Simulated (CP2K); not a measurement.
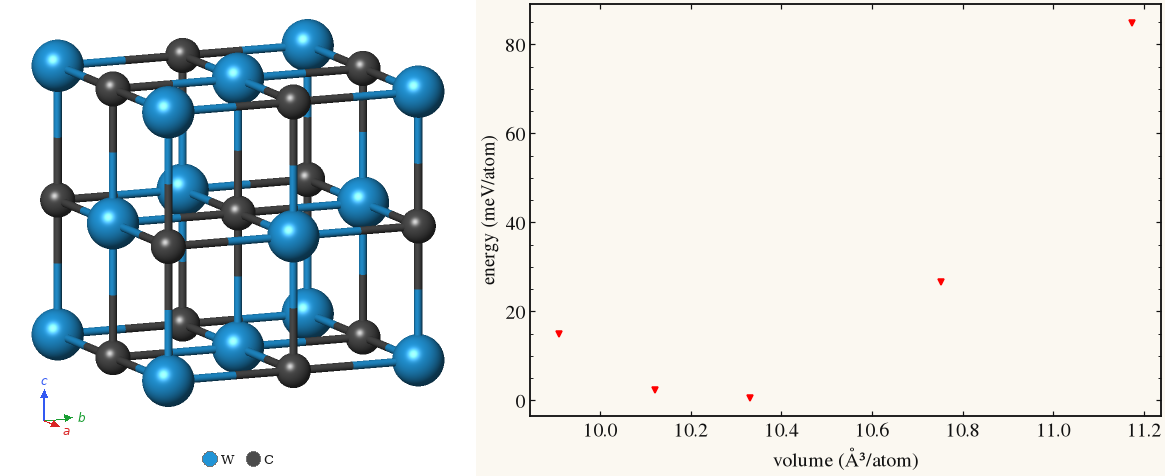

Plotted: energy against volume for WC, space group Fm-3m (No. 225). The conventional cell is drawn beside the plot.

Cell as given: a = 3.101 Å, b = 3.101 Å, c = 3.101 Å, α = 60.00°, β = 60.00°, γ = 60.00°; 2 atoms.

Method: DFT in Gaussian orbitals with a plane-wave density, no spin polarisation; energies at scaled volumes of the given cell, shape and fractions fixed, counted from the fit's minimum, third-order Birch-Murnaghan fit (CP2K 2026.2). Level: r2SCAN.

```tsv
setting	value
k mesh	10×10×10
occupations	Fermi–Dirac
smearing width	0.05 eV
potentials	GTH SCAN with UZH TZVP basis
density cutoff	9184 eV
program settings	ngrids 4, basis sets W TZVP-MOLOPT-SCAN-GTH-q14, basis sets C TZVP-MOLOPT-SCAN-GTH-q4, cutoff ry 675 Ry, rel cutoff ry 60 Ry
```

The points at volume 10.54 Å³/atom and 10.96 Å³/atom are left out of the plot. What values does the calculation give there?

```json
{"volume (Å³/atom)": "10.54", "energy (meV/atom)": "9.14"}
{"volume (Å³/atom)": "10.96", "energy (meV/atom)": "52.14"}
```

The r2SCAN equation of state behind this (2 atoms in its input) needed 38 min of wall time on one thread of Intel Xeon Platinum 8488C (Sapphire Rapids). The host was shared with other jobs, which can slow a run.
